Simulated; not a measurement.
# H2O (water): CCSD/aug-cc-pVTZ

Aim: the vertical singlet–triplet gap of H2O (water) at CCSD/aug-cc-pVTZ, from 2 runs. 

Program for the calculation: unnamed code.

24 further runs of the same task are left out: 24 set aside as unsound or not needed.

**Experimental background.**

The water molecule has been measured as vapour, isolated in solid neon, and enclosed singly in $\mathrm{C_{60}}$, where the cage alters its properties.

Infrared absorption of solid $\mathrm{H_2O@C_{60}}$ at 5 K puts the bending fundamental $\nu_2$ at $1569.2\ \mathrm{cm^{-1}}$ for ortho and $1571.0\ \mathrm{cm^{-1}}$ for para water, and the symmetric stretch $\nu_1$ at $3573.2$ and $3573.7\ \mathrm{cm^{-1}}$ respectively [2]. The antisymmetric stretch $\nu_3$, an average of two rovibrational lines, is $3659.6\ \mathrm{cm^{-1}}$ [2]. Combination bands lie at $5205.2$ ($\nu_2+\nu_3$), $6716.6$ ($2\nu_2+\nu_3$, 10 K) and $7065.8\ \mathrm{cm^{-1}}$ ($\nu_1+\nu_3$) [2]. The overtones $2\nu_2$, $3105.5\ \mathrm{cm^{-1}}$ at 10 K, and $2\nu_1$, $7027.0\ \mathrm{cm^{-1}}$, are estimates from para lines less their rotational energy [2]. Relative to free water, the cage lowers the bend and its overtone by 1.6% and the other frequencies by about 2.4% [2]. In solid neon at 6.5 K, a water band in the bending region appears at $1595.9\ \mathrm{cm^{-1}}$ [3]. Anharmonicity places the fundamentals of free water below its harmonic wavenumbers, by roughly $180\ \mathrm{cm^{-1}}$ for the stretches and $50\ \mathrm{cm^{-1}}$ for the bend, and the cage shift is additional.

The caged molecule also absorbs at $110\ \mathrm{cm^{-1}}$ through quantised motion of its centre of mass [2]. Fitted ground-state rotational constants, which absorb translation–rotation coupling, are $A=24.15\pm0.17$, $B=15.3\pm0.8$ and $C=8.48\pm0.07\ \mathrm{cm^{-1}}$ [2]. The dipole moment is $0.50\pm0.05$ D from infrared intensities, against $0.51\pm0.05$ D from earlier dielectric measurements [2]. Both are about a quarter of the free-molecule value, a reduction ascribed to the opposing dipole induced in the cage [2].

For $\mathrm{H_2{}^{17}O}$ vapour at 0.1–0.3 Pa, Lamb-dip spectroscopy gives $216698971.73\pm0.02$ MHz for the $1_{11}\leftarrow0_{00}$ line of the $(200)\leftarrow(000)$ overtone, with hyperfine structure removed [4]. This is a single rovibrational line, not the band origin. The $^{17}\mathrm{O}$ quadrupole coupling constants in the excited (200) state are $\chi_{aa}=-8.86\pm0.09$ and $\chi_{bb}=-1.86\pm0.14$ MHz, with $3\sigma$ uncertainties [4].

Electron impact gives an appearance energy of $12.6\pm0.5$ eV for $\mathrm{H_2O^+}$, measured on residual water from a copper carboxylate sample [5]. Emission from excited $\mathrm{H_2O^+}$ in high bending levels begins at $15.8\pm0.3$ eV, compared with an earlier $15.0\pm0.5$ eV [1]; these are not lowest ionisation energies.

Dissociation to $\mathrm{OH}(A\,^2\Sigma^+)$ has an emission threshold of $9.4\pm0.3$ eV, just above the thermochemical minimum, while an earlier measurement gave $9.0\pm0.3$ eV [1]. The two agree within their uncertainties. Balmer-$\alpha$ emission from the hydrogen fragment starts at $17.74\pm0.3$ eV, and emission from $\mathrm{OH^+}(A\,^3\Pi)$ at about $23.0\pm0.3$ eV [1]. The latter exceeds its thermochemical minimum by more than 1 eV, so it is better read as an onset of detectable emission than as a reaction energy.

Sources

[1] "Diagnostics of collisions between electrons and water molecules in near-ultraviolet and visible wavelengths" (2019, arXiv:1909.08878)
[2] "Infrared spectroscopy of endohedral water in C$_{60}$" (2021, arXiv:2102.06389)
[3] "Separate silicate and carbonaceous solids formed from mixed atomic and molecular species diffusing in neon ice" (2020, arXiv:2002.10728)
[4] "Hyperfine-Resolved Near-Infrared Spectra of H217O" (2021, doi:10.1021/acs.jpca.1c05681)
[5] "Electron interaction with copper(II) carboxylate compounds" (2018, doi:10.3762/bjnano.9.38)

The runs below aren't set against these values.

### Step 1. The molecule

H2O has 3 atoms, charge 0, and is taken as a singlet. SMILES: `O`. The coordinates come from a PBE0-D4/def2-TZVP relaxation.

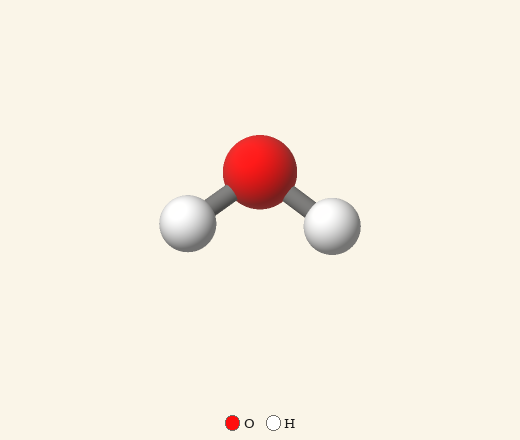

Viewed from a chosen angle; oxygen red, hydrogen white.

### Step 2. The energy at CCSD/aug-cc-pVTZ

input.yaml

```yaml
crystal:
  periodic: [false, false, false]
  atoms:
    - {symbol: O, position_ang: [-0.302700, 0.200200, -0.140600]}
    - {symbol: H, position_ang: [0.466500, 0.548400, 0.315300]}
    - {symbol: H, position_ang: [-0.163800, -0.748600, -0.174700]}
basis:
  gaussian: {orbitals: aug-cc-pVTZ}
correlation: {method: ccsd, frozen_orbitals: {H: 0, O: 1}}
accuracy: high
scf: {omitted_lower_state_checks: [cluster_reference, increment]}
```

The run is started by

```sh
$ dft run input.yaml --threads 1 --pin off --max-ram 3480MiB --events-out events.jsonl --progress --plain --runs-dir runs
```

The log of the run (excerpt; [...] marks lines left out):

```text
Warning: RAYON_NUM_THREADS=1 ignored (pool sized by the plan → 1); use --threads N
Functional definition: HF
  name "HF"
[...]
1351 factors; integrals over basis functions are off by at most 2.9e-9 eV
[...]
mean field -2069.71097672 eV, -76.0604754940 hartree, gradient 1.6e-8 eV, S^2 0.000000; 0 other end points of the search recorded, 0 dependent functions left out
1 core orbitals not correlated: weight in the atoms' cores, before any rotation towards them, 1.000 or more for the frozen orbitals, at most 0.000 for the correlated occupied ones
reference -2069.71097672 eV, -76.0604754940 hartree; 4, 4 occupied and 87, 87 virtual orbitals, 1351 factors
second order -7.30606190 eV of doubles, -0.00000000 eV of singles
cycle   1  -7.26659265 eV  change    3.9e-2 eV  update   4.8e-2
[...]
cycle  21  -7.43369192 eV  change  -4.7e-10 eV  update  3.2e-10
Total energy: -2077.14466864 eV, -76.3336586333 hartree
Checks for a lower state left out: cluster_reference, increment
```

Run time: 2.9 s. Hardware: 1 thread of Arm Neoverse V2, shared host; peak memory 0.46 GiB.

### Step 3. The triplet at the same level

input.yaml

```yaml
crystal:
  periodic: [false, false, false]
  atoms:
    - symbol: O
      position_ang: [-0.302700, 0.200200, -0.140600]
    - symbol: H
      position_ang: [0.466500, 0.548400, 0.315300]
    - symbol: H
      position_ang: [-0.163800, -0.748600, -0.174700]
basis:
  gaussian:
    orbitals: aug-cc-pVTZ
magnetization:
  spin_polarized: true
  initial_magnetization: 2
correlation:
  method: ccsd
  frozen_orbitals: {H: 0, O: 1}
accuracy: high
scf:
  omitted_lower_state_checks: [cluster_reference, increment]
```

The run is started by

```sh
$ dft run input.yaml --threads 1 --pin off --max-ram 3480MiB --events-out events.jsonl --progress --plain --runs-dir runs
```

The log of the run (excerpt; [...] marks lines left out):

```text
Warning: RAYON_NUM_THREADS=1 ignored (pool sized by the plan → 1); use --threads N
Functional definition: HF
  name "HF"
[...]
1351 factors; integrals over basis functions are off by at most 2.9e-9 eV
[...]
mean field -2063.75338482 eV, -75.8415380299 hartree, gradient 1.7e-8 eV, S^2 2.006370; 2 other end points of the search recorded, 0 dependent functions left out
1 core orbitals not correlated: weight in the atoms' cores, before any rotation towards them, 1.000 or more for the frozen orbitals, at most 0.000 for the correlated occupied ones
reference -2063.75338482 eV, -75.8415380299 hartree; 5, 3 occupied and 86, 88 virtual orbitals, 1351 factors
second order -5.78000392 eV of doubles, -0.00000000 eV of singles
cycle   1  -6.05646290 eV  change   -2.8e-1 eV  update   4.5e-2
[...]
cycle  21  -6.21103436 eV  change  -3.8e-11 eV  update  6.1e-10
Total energy: -2069.96441918 eV, -76.0697893325 hartree
Checks for a lower state left out: cluster_reference, increment
```

Wall time 7.5 s (1 thread of Arm Neoverse V2, shared host); peak memory 0.77 GiB.

### Step 4. Outcome

At CCSD/aug-cc-pVTZ, 1 core orbital frozen:

```
                                           quantity         value
                              singlet: total energy  -76.33366 Eh
singlet: correlation energy (1 core orbital frozen)    -273.2 mEh
                             singlet: T1 diagnostic         0.010
                              triplet: total energy  -76.06979 Eh
triplet: correlation energy (1 core orbital frozen)    -228.3 mEh
         triplet: ⟨S²⟩ of the reference determinant         2.006
                             triplet: T1 diagnostic         0.017
   vertical energy of the triplet above the singlet      7.180 eV
```

In words: At this shape the triplet lies 7.18 eV (166 kcal/mol) above the singlet.
